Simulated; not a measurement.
**Zn₄O₅: geometry relaxation (part 1 of 4)**

System: Zn₄O₅ (slab, 27 atoms in the cell).
Method: DFT PBE+D3(BJ), scalar-relativistic, plane waves, PAW, no spin polarisation.

The structure derives from an entry of the Crystallography Open Database. The input holds or restrains some coordinates. It belongs to a series of runs on one base structure; here: 1 O3 a cell, flat, over a bridge O-Zn site. Figures and captions count atoms from 1; the log counts them from 0 in places.

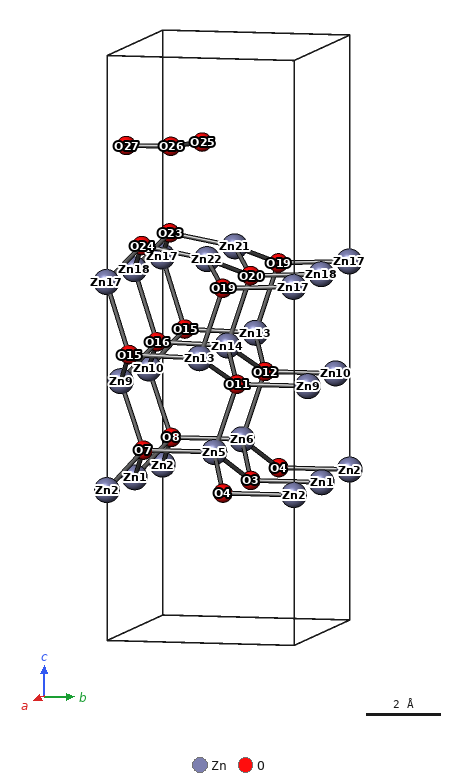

The starting structure (ball-and-stick view of the cell of the calculation, with the vacuum cut short, seen slightly off an axis; atoms are numbered from 1 in the order of the input). An atom can appear more than once, as a periodic image.

Input:
```yaml
crystal:
  lattice:
    - [6.5094894534, 0.0, 0.0]
    - [0.0, 5.2564237873, 0.0]
    - [0.0, 0.0, 24.5769471044]
  atoms:
    - { symbol: Zn, position: [0.5, 0.9983827816, 0.3255082889] }
    - { symbol: Zn, position: [0.0, 0.9983827816, 0.3255082889] }
    - { symbol: O, position: [0.5, 0.6195172184, 0.3255082889] }
    - { symbol: O, position: [0.0, 0.6195172184, 0.3255082889] }
    - { symbol: Zn, position: [0.75, 0.4983827816, 0.3637377675] }
    - { symbol: Zn, position: [0.25, 0.4983827816, 0.3637377675] }
    - { symbol: O, position: [0.75, 0.1195172184, 0.3637377675] }
    - { symbol: O, position: [0.25, 0.1195172184, 0.3637377675] }
    - { symbol: Zn, position: [0.75, 0.9983827816, 0.4401967246] }
    - { symbol: Zn, position: [0.25, 0.9983827816, 0.4401967246] }
    - { symbol: O, position: [0.75, 0.6195172184, 0.4401967246] }
    - { symbol: O, position: [0.25, 0.6195172184, 0.4401967246] }
    - { symbol: Zn, position: [0.0, 0.4942166922, 0.4757048583] }
    - { symbol: Zn, position: [0.5, 0.4942166922, 0.4757048583] }
    - { symbol: O, position: [0.0, 0.1169774686, 0.4777656262] }
    - { symbol: O, position: [0.5, 0.1169774686, 0.4777656262] }
    - { symbol: Zn, position: [0.0, 0.99608869, 0.5583117703] }
    - { symbol: Zn, position: [0.5, 0.99608869, 0.5583117703] }
    - { symbol: O, position: [0.0, 0.6180923223, 0.5546312561] }
    - { symbol: O, position: [0.5, 0.6180923223, 0.5546312561] }
    - { symbol: Zn, position: [0.25, 0.4590729132, 0.5793490579] }
    - { symbol: Zn, position: [0.75, 0.4590729132, 0.5793490579] }
    - { symbol: O, position: [0.25, 0.110748071, 0.5925289198] }
    - { symbol: O, position: [0.75, 0.110748071, 0.5925289198] }
    - { symbol: O, position: [0.25, 0.2849104921, 0.6950640309] }
    - { symbol: O, position: [0.4386814797, 0.1737964445, 0.6950640309] }
    - { symbol: O, position: [0.4537724938, -0.0603038149, 0.6950640309] }
basis:
  ecutwfc: 420
kpoints:
  mp_grid: { grid: [3, 3, 1] }
hamiltonian:
  xc: pbe
  dispersion: d3bj
scf:
  occupations: { method: gaussian, width: 0.05 }
output:
  forces: true
  eigenvalues: true
  write_density: true
  write_potential: true
  elf: true
  volumetric_format: npy
relax:
  adjacent_minimum: "off"
  f_tol: 0.04
  max_steps: 100
  constraints: [{ sites: [0, 1, 2, 3, 4, 5, 6, 7, 8, 9, 10, 11] }]
efield:
  axis: 3
  dipole_correction: true
  ramp_width: 0.04
```

Run as:
```bash
dft run input.yaml --threads 4 --pin off --max-ram 10240MiB --backend cpu --events-out ev --progress --plain --runs-dir out
```

Output:
```
Engine: dft, x86_64-unknown-linux-gnu
Pseudopotentials: kind: paw
Pseudopotential: Zn, paw, valence charge 12, recommended cutoff 420 eV (normal), Zn.paw
Pseudopotential: O, paw, valence charge 6, recommended cutoff 420 eV (normal), O.paw
Functional definition: PBE
  parameter kappa = 0.804
  parameter beta = 0.06672455060314922
  exchange = pbe_x(kappa = kappa, mu = beta*pi^2/3)
  correlation = pbe_c(beta = beta)
Crystal: 27 atoms, lattice volume = 840.940 Å³
Basis set: ecut = 420 eV, 16427 PW (Γ), exchange–correlation on 90×72×360 points (8 copies of the dense FFT grid, shifted against one another)
Bands: 144, of which v1, the nominal top of the filled ones, is band 117 counted from 1 (116 counted from 0)
Symmetry: 1 space group operations
Space group: P1 (ITA 1), of the structure as read, at distance tolerance 9.4e-5 Å
k-points: 5 of 9 (time reversal used)
Non-local potential: Zn, projectors of the file, l = 0: 2, l = 1: 2, l = 2: 3, l = 3: 1
Non-local potential: O, projectors of the file, l = 0: 2, l = 1: 2, l = 2: 1
PAW form: soft (Blöchl's): semilocal exchange-correlation on the pseudo side does not see the compensation charge
PAW one-centre angular grid: Zn, 590 points (default); XC on 64 Gauss nodes
PAW one-centre angular grid: O, 110 points (default); XC on 64 Gauss nodes
Initial density: superposition of atomic densities (neutral atoms: chi_scale 0, normalization atom), corrected by the library's trained network
Initial wavefunctions: pseudopotential atomic-orbital guess
Functional: x = pbe(κ = 0.804, μ = 0.2195149727645171), c = pbe(β = 0.06672455060314922)
SCF iter   1: F=—  HF=-48335.620255 eV  |F-HF|=—  |Δ(HF+E_count)|=         —  Δρ=7.64e-3  dr2=3.09e-1  ethr=1.77e-3  p=-0.303 e·Å  D=-6.51e-2 V/Å  ΔV_dip=1.60 eV  dr2_dipole=3.71e-3  V_vac-E_F(+/−)=6.31/4.71 eV  ⟨swp⟩=7.4  Hψ=3260  notcnv=0  defer=80
efield: sawtooth ramp at fractional position 0.9903 (placed from the atoms, in the widest stretch of the axis that holds none; the zero of the levels goes with the place), width 0.0400; the density the first Hamiltonian is built on has a dipole p = -0.303 e·Å; the dipole correction subtracts the counter field D = -6.51e-2 V/Å, which shifts the + side's vacuum level by +1.60 eV against the − side's; the planar-averaged density in the ramp window peaks in size at 1.7e-5 e/Å³
preconditioner: auto → Resta (q_TF=auto, 2.204 Å⁻¹)  ε∞=3.8  [insulator: Δε(μ)=0.649 eV  Ē_g=11.805 eV  σ=0.050 eV  W_gap=1.00  n_scr=146 (ndim 8)  ℏωp=19.6 eV  f_vac=0.588  D(μ)=0.00/eV (n_scr^D=0)  ε∞_Penn≈3.8  vacuum switching on, ρ_ref=1.0e-2 e/Å³]
SCF iter   2: F=—  HF=-48335.570161 eV  |F-HF|=—  |Δ(HF+E_count)|=   5.01e-2  Δρ=4.57e-3  dr2=1.17e-1  ethr=1.32e-4  p=-0.232 e·Å  D=-5.00e-2 V/Å  ΔV_dip=1.23 eV  dr2_dipole=1.00e-3  V_vac-E_F(+/−)=6.17/4.94 eV  ⟨swp⟩=3.0  Hψ=1441  notcnv=0  defer=113
SCF iter   3: F=—  HF=-48335.556208 eV  |F-HF|=—  |Δ(HF+E_count)|=   1.40e-2  Δρ=2.98e-3  dr2=6.24e-2  ethr=4.98e-5  p=-0.236 e·Å  D=-5.08e-2 V/Å  ΔV_dip=1.25 eV  dr2_dipole=3.08e-5  V_vac-E_F(+/−)=6.16/4.91 eV  ⟨swp⟩=2.0  Hψ=1436  notcnv=0  defer=107
SCF iter   4: F=—  HF=-48335.554421 eV  |F-HF|=—  |Δ(HF+E_count)|=   1.79e-3  Δρ=2.60e-3  dr2=5.40e-2  ethr=2.67e-5  p=-0.228 e·Å  D=-4.90e-2 V/Å  ΔV_dip=1.21 eV  dr2_dipole=6.80e-5  V_vac-E_F(+/−)=6.15/4.94 eV  ⟨swp⟩=2.0  Hψ=1203  notcnv=0  defer=107
SCF iter   5: F=—  HF=-48335.549096 eV  |F-HF|=—  |Δ(HF+E_count)|=   5.32e-3  Δρ=1.11e-3  dr2=1.02e-2  ethr=2.31e-5  p=-0.225 e·Å  D=-4.85e-2 V/Å  ΔV_dip=1.19 eV  dr2_dipole=4.34e-5  V_vac-E_F(+/−)=6.14/4.95 eV  ⟨swp⟩=2.0  Hψ=1203  notcnv=0  defer=107
SCF iter   6: F=—  HF=-48335.548244 eV  |F-HF|=—  |Δ(HF+E_count)|=   8.52e-4  Δρ=3.65e-4  dr2=1.12e-3  ethr=4.37e-6  p=-0.225 e·Å  D=-4.85e-2 V/Å  ΔV_dip=1.19 eV  dr2_dipole=1.92e-6  V_vac-E_F(+/−)=6.14/4.95 eV  ⟨swp⟩=2.0  Hψ=1229  notcnv=0  defer=107
SCF iter   7: F=—  HF=-48335.548157 eV  |F-HF|=—  |Δ(HF+E_count)|=   8.69e-5  Δρ=7.96e-5  dr2=5.70e-5  ethr=4.77e-7  p=-0.225 e·Å  D=-4.85e-2 V/Å  ΔV_dip=1.19 eV  dr2_dipole=3.65e-7  V_vac-E_F(+/−)=6.14/4.95 eV  ⟨swp⟩=2.0  Hψ=1187  notcnv=0  defer=107
SCF iter   8: F=-48335.548164 eV  HF=-48335.548168 eV  |F-HF|=3.17e-6  |Δ(HF+E_count)|=   1.06e-5  Δρ=2.94e-5  dr2=6.81e-6  ethr=1.71e-8  p=-0.226 e·Å  D=-4.87e-2 V/Å  ΔV_dip=1.20 eV  dr2_dipole=2.10e-9  V_vac-E_F(+/−)=6.15/4.95 eV  ⟨swp⟩=27.0  Hψ=9377  notcnv=0
SCF 1 converged in 8 iterations: F = -48335.548164 eV  dr2 = 6.81e-6
  greatest PAW one-centre occupation: 0.988 electrons in one spin orbital (limit 2), on the Zn atom at site 0 (counted from 0), in its partial waves of l = 2
relax step   1: F+E_penalty+E_count = -48335.54816444 eV  Δ(F+E_penalty+E_count) = +0.000e0 eV  max|allowed force component| = 1.947e0 eV/Å  Δτ_max = 0.0000 Å  (8 SCF iters, dr2 threshold 4.00e-5 eV, accepted)
Initial density: handed on by an earlier stage of this run
Initial wavefunctions: those handed on with the density
iter 1 solved again at ethr=1.99e-4 eV; its pass at ethr=3.10e-3 eV (dr2=4.67e-1 eV) is discarded
SCF iter   1: F=—  HF=-48335.727260 eV  |F-HF|=—  |Δ(HF+E_count)|=         —  Δρ=1.45e-2  dr2=4.65e-1  ethr=1.99e-4  p=-0.226 e·Å  D=-4.87e-2 V/Å  ΔV_dip=1.20 eV  dr2_dipole=3.59e-4  V_vac-E_F(+/−)=6.16/4.97 eV  ⟨swp⟩=1.6  Hψ=2873  notcnv=0  defer=74
efield: sawtooth ramp at fractional position 0.9903 (handed on by an earlier solve), width 0.0400; the density the first Hamiltonian is built on has a dipole p = -0.226 e·Å; the dipole correction subtracts the counter field D = -4.87e-2 V/Å, which shifts the + side's vacuum level by +1.20 eV against the − side's; the planar-averaged density in the ramp window peaks in size at 5.1e-6 e/Å³
preconditioner: auto → Resta (q_TF=auto, 2.204 Å⁻¹)  ε∞=3.8  [insulator: Δε(μ)=0.260 eV  Ē_g=11.741 eV  σ=0.050 eV  W_gap=1.00  n_scr=146 (ndim 8)  ℏωp=19.6 eV  f_vac=0.587  D(μ)=0.01/eV (n_scr^D=0)  ε∞_Penn≈3.8  vacuum switching on, ρ_ref=1.0e-2 e/Å³]
SCF iter   2: F=—  HF=-48335.633645 eV  |F-HF|=—  |Δ(HF+E_count)|=   9.36e-2  Δρ=6.41e-3  dr2=1.82e-1  ethr=1.99e-4  p=-0.215 e·Å  D=-4.62e-2 V/Å  ΔV_dip=1.14 eV  dr2_dipole=2.93e-3  V_vac-E_F(+/−)=6.14/5.00 eV  ⟨swp⟩=2.0  Hψ=1219  notcnv=0  defer=74
SCF iter   3: F=—  HF=-48335.668096 eV  |F-HF|=—  |Δ(HF+E_count)|=   3.45e-2  Δρ=8.13e-3  dr2=5.52e-1  ethr=7.77e-5  p=-0.254 e·Å  D=-5.47e-2 V/Å  ΔV_dip=1.35 eV  dr2_dipole=6.52e-3  V_vac-E_F(+/−)=6.21/4.87 eV  ⟨swp⟩=2.0  Hψ=1441  notcnv=0  defer=97  recentre
SCF iter   4: F=—  HF=-48335.612319 eV  |F-HF|=—  |Δ(HF+E_count)|=   5.58e-2  Δρ=1.81e-3  dr2=2.04e-2  ethr=7.77e-5  p=-0.236 e·Å  D=-5.08e-2 V/Å  ΔV_dip=1.25 eV  dr2_dipole=1.85e-4  V_vac-E_F(+/−)=6.18/4.93 eV  ⟨swp⟩=2.0  Hψ=1222  notcnv=0  defer=97
SCF iter   5: F=—  HF=-48335.610330 eV  |F-HF|=—  |Δ(HF+E_count)|=   1.99e-3  Δρ=8.05e-4  dr2=2.10e-3  ethr=8.72e-6  p=-0.230 e·Å  D=-4.95e-2 V/Å  ΔV_dip=1.22 eV  dr2_dipole=6.28e-6  V_vac-E_F(+/−)=6.17/4.95 eV  ⟨swp⟩=2.0  Hψ=1403  notcnv=0  defer=94
SCF iter   6: F=—  HF=-48335.610482 eV  |F-HF|=—  |Δ(HF+E_count)|=   1.52e-4  Δρ=3.41e-4  dr2=6.99e-4  ethr=8.96e-7  p=-0.227 e·Å  D=-4.89e-2 V/Å  ΔV_dip=1.20 eV  dr2_dipole=4.01e-6  V_vac-E_F(+/−)=6.16/4.96 eV  ⟨swp⟩=2.0  Hψ=1195  notcnv=0  defer=94
SCF iter   7: F=—  HF=-48335.610445 eV  |F-HF|=—  |Δ(HF+E_count)|=   3.70e-5  Δρ=1.23e-4  dr2=1.39e-4  ethr=2.99e-7  p=-0.227 e·Å  D=-4.88e-2 V/Å  ΔV_dip=1.20 eV  dr2_dipole=1.17e-5  V_vac-E_F(+/−)=6.16/4.96 eV  ⟨swp⟩=2.0  Hψ=1195  notcnv=0  defer=94
SCF iter   8: F=—  HF=-48335.610468 eV  |F-HF|=—  |Δ(HF+E_count)|=   2.29e-5  Δρ=1.08e-4  dr2=1.43e-4  ethr=5.95e-8  p=-0.230 e·Å  D=-4.95e-2 V/Å  ΔV_dip=1.22 eV  dr2_dipole=2.10e-5  V_vac-E_F(+/−)=6.16/4.94 eV  ⟨swp⟩=2.0  Hψ=1194  notcnv=0  defer=94
SCF iter   9: F=-48335.610404 eV  HF=-48335.610455 eV  |F-HF|=5.02e-5  |Δ(HF+E_count)|=   1.33e-5  Δρ=6.29e-5  dr2=4.90e-5  ethr=4.27e-8  p=-0.229 e·Å  D=-4.93e-2 V/Å  ΔV_dip=1.21 eV  dr2_dipole=5.61e-6  V_vac-E_F(+/−)=6.16/4.95 eV  ⟨swp⟩=22.2  Hψ=7602  notcnv=0
SCF 2 converged in 9 iterations: F = -48335.610404 eV  dr2 = 4.90e-5
  greatest PAW one-centre occupation: 0.988 electrons in one spin orbital (limit 2), on the Zn atom at site 1 (counted from 0), in its partial waves of l = 2
relax step   2: F+E_penalty+E_count = -48335.61040446 eV  Δ(F+E_penalty+E_count) = -6.224e-2 eV  max|allowed force component| = 1.755e0 eV/Å  Δτ_max = 0.1963 Å  (9 SCF iters, dr2 threshold 1.00e-4 eV, accepted)
[... from here on the SCF iterations and repeated set-up lines of each step are left out, up to the last step ...]
SCF 3 converged in 10 iterations: F = -48335.527986 eV  dr2 = 4.35e-5
relax step   3: F+E_penalty+E_count = -48335.52798563 eV  Δ(F+E_penalty+E_count) = +8.242e-2 eV  max|allowed force component| = 2.975e0 eV/Å  Δτ_max = 0.1948 Å  (10 SCF iters, dr2 threshold 1.00e-4 eV, rejected (line search))
SCF 4 converged in 12 iterations: F = -48335.657829 eV  dr2 = 1.21e-8
relax step   4: F+E_penalty+E_count = -48335.65782948 eV  Δ(F+E_penalty+E_count) = -4.743e-2 eV  max|allowed force component| = 1.305e0 eV/Å  Δτ_max = 0.0974 Å  (12 SCF iters, accepted)
SCF 5 converged in 7 iterations: F = -48335.715975 eV  dr2 = 8.96e-5
relax step   5: F+E_penalty+E_count = -48335.71597452 eV  Δ(F+E_penalty+E_count) = -5.815e-2 eV  max|allowed force component| = 6.951e-1 eV/Å  Δτ_max = 0.0975 Å  (7 SCF iters, dr2 threshold 1.00e-4 eV, accepted)
SCF 6 converged in 9 iterations: F = -48335.747733 eV  dr2 = 2.38e-5
relax step   6: F+E_penalty+E_count = -48335.74773326 eV  Δ(F+E_penalty+E_count) = -3.176e-2 eV  max|allowed force component| = 7.345e-1 eV/Å  Δτ_max = 0.1434 Å  (9 SCF iters, dr2 threshold 1.00e-4 eV, accepted)
SCF 7 converged in 8 iterations: F = -48335.779360 eV  dr2 = 1.88e-5
relax step   7: F+E_penalty+E_count = -48335.77936049 eV  Δ(F+E_penalty+E_count) = -3.163e-2 eV  max|allowed force component| = 7.359e-1 eV/Å  Δτ_max = 0.1688 Å  (8 SCF iters, dr2 threshold 1.00e-4 eV, accepted)
SCF 8 converged in 8 iterations: F = -48335.817789 eV  dr2 = 8.79e-6
relax step   8: F+E_penalty+E_count = -48335.81778913 eV  Δ(F+E_penalty+E_count) = -3.843e-2 eV  max|allowed force component| = 1.649e-1 eV/Å  Δτ_max = 0.1915 Å  (8 SCF iters, dr2 threshold 1.00e-4 eV, accepted)
SCF 9 converged in 11 iterations: F = -48335.848840 eV  dr2 = 8.94e-7
relax step   9: F+E_penalty+E_count = -48335.84883967 eV  Δ(F+E_penalty+E_count) = -3.105e-2 eV  max|allowed force component| = 2.604e-1 eV/Å  Δτ_max = 0.1952 Å  (11 SCF iters, dr2 threshold 1.70e-6 eV, accepted)
SCF 10 converged in 13 iterations: F = -48335.878133 eV  dr2 = 1.74e-7
relax step  10: F+E_penalty+E_count = -48335.87813290 eV  Δ(F+E_penalty+E_count) = -2.929e-2 eV  max|allowed force component| = 1.683e-1 eV/Å  Δτ_max = 0.1939 Å  (13 SCF iters, dr2 threshold 4.24e-6 eV, accepted)
SCF 11 converged in 12 iterations: F = -48335.905700 eV  dr2 = 4.80e-6
relax step  11: F+E_penalty+E_count = -48335.90569996 eV  Δ(F+E_penalty+E_count) = -2.757e-2 eV  max|allowed force component| = 2.088e-1 eV/Å  Δτ_max = 0.1935 Å  (12 SCF iters, dr2 threshold 1.18e-5 eV, accepted)
SCF 12 converged in 12 iterations: F = -48335.946186 eV  dr2 = 8.14e-6
relax step  12: F+E_penalty+E_count = -48335.94618590 eV  Δ(F+E_penalty+E_count) = -4.049e-2 eV  max|allowed force component| = 2.610e-1 eV/Å  Δτ_max = 0.1970 Å  (12 SCF iters, dr2 threshold 1.82e-5 eV, accepted)
SCF 13 converged in 9 iterations: F = -48335.996139 eV  dr2 = 5.21e-5
relax step  13: F+E_penalty+E_count = -48335.99613878 eV  Δ(F+E_penalty+E_count) = -4.995e-2 eV  max|allowed force component| = 7.387e-1 eV/Å  Δτ_max = 0.1947 Å  (9 SCF iters, dr2 threshold 6.81e-5 eV, accepted)
SCF 14 converged in 8 iterations: F = -48336.052067 eV  dr2 = 9.59e-6
relax step  14: F+E_penalty+E_count = -48336.05206743 eV  Δ(F+E_penalty+E_count) = -5.593e-2 eV  max|allowed force component| = 7.673e-1 eV/Å  Δτ_max = 0.1956 Å  (8 SCF iters, dr2 threshold 1.00e-4 eV, accepted)
SCF 15 converged in 7 iterations: F = -48336.101689 eV  dr2 = 4.52e-5
relax step  15: F+E_penalty+E_count = -48336.10168937 eV  Δ(F+E_penalty+E_count) = -4.962e-2 eV  max|allowed force component| = 7.494e-1 eV/Å  Δτ_max = 0.1951 Å  (7 SCF iters, dr2 threshold 1.00e-4 eV, accepted)
SCF 16 converged in 8 iterations: F = -48336.145909 eV  dr2 = 2.69e-6
relax step  16: F+E_penalty+E_count = -48336.14590869 eV  Δ(F+E_penalty+E_count) = -4.422e-2 eV  max|allowed force component| = 5.601e-1 eV/Å  Δτ_max = 0.1941 Å  (8 SCF iters, dr2 threshold 1.00e-4 eV, accepted)
SCF 17 converged in 9 iterations: F = -48336.167913 eV  dr2 = 6.94e-5
relax step  17: F+E_penalty+E_count = -48336.16791279 eV  Δ(F+E_penalty+E_count) = -2.200e-2 eV  max|allowed force component| = 7.645e-1 eV/Å  Δτ_max = 0.1950 Å  (9 SCF iters, dr2 threshold 1.00e-4 eV, accepted)
SCF 18 converged in 8 iterations: F = -48336.195460 eV  dr2 = 2.99e-5
relax step  18: F+E_penalty+E_count = -48336.19546022 eV  Δ(F+E_penalty+E_count) = -2.755e-2 eV  max|allowed force component| = 6.688e-1 eV/Å  Δτ_max = 0.1711 Å  (8 SCF iters, dr2 threshold 1.00e-4 eV, accepted)
SCF 19 converged in 8 iterations: F = -48336.202592 eV  dr2 = 1.56e-5
relax step  19: F+E_penalty+E_count = -48336.20259216 eV  Δ(F+E_penalty+E_count) = -7.132e-3 eV  max|allowed force component| = 7.560e-1 eV/Å  Δτ_max = 0.2000 Å  (8 SCF iters, dr2 threshold 1.00e-4 eV, accepted)
SCF 20 converged in 6 iterations: F = -48336.219091 eV  dr2 = 4.71e-5
relax step  20: F+E_penalty+E_count = -48336.21909144 eV  Δ(F+E_penalty+E_count) = -1.650e-2 eV  max|allowed force component| = 8.289e-2 eV/Å  Δτ_max = 0.0432 Å  (6 SCF iters, dr2 threshold 1.00e-4 eV, accepted)
SCF 21 converged in 9 iterations: F = -48336.220148 eV  dr2 = 5.81e-8
relax step  21: F+E_penalty+E_count = -48336.22014768 eV  Δ(F+E_penalty+E_count) = -1.056e-3 eV  max|allowed force component| = 4.209e-2 eV/Å  Δτ_max = 0.0324 Å  (9 SCF iters, accepted)
```
